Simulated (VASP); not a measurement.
# How the atoms sit in InTe

InTe in the cubic space group Fm3̄m; a = 6.240 Å. This is the relaxed structure, by r²SCAN in VASP.

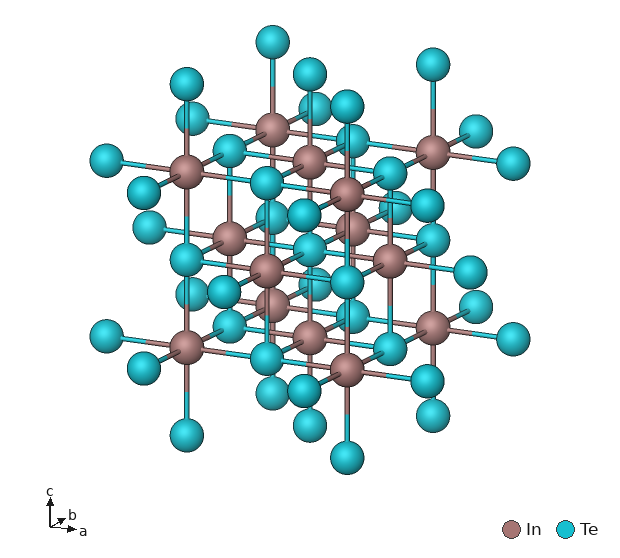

Atoms beyond the cell are drawn where they complete the neighbours of those inside.

**How many Te atoms surround each In, and how are they arranged?** Six Te, at the corners of a regular octahedron, 3.12 Å away.

**And seen from Te: to which atoms is it bound?** To six In.

**Which formula do these two numbers give?** Each In has 6 bonds to Te and each Te has 6 to In, so there is 6/6 = 1 Te for each In: InTe.

The run (VASP, cell relaxation, r2SCAN, InTe, 2 atoms, k-mesh 8×8×8, cutoff 450 eV) took 2.2 min on 2 MPI ranks of AMD EPYC 7R43 (Zen 3), shared host.
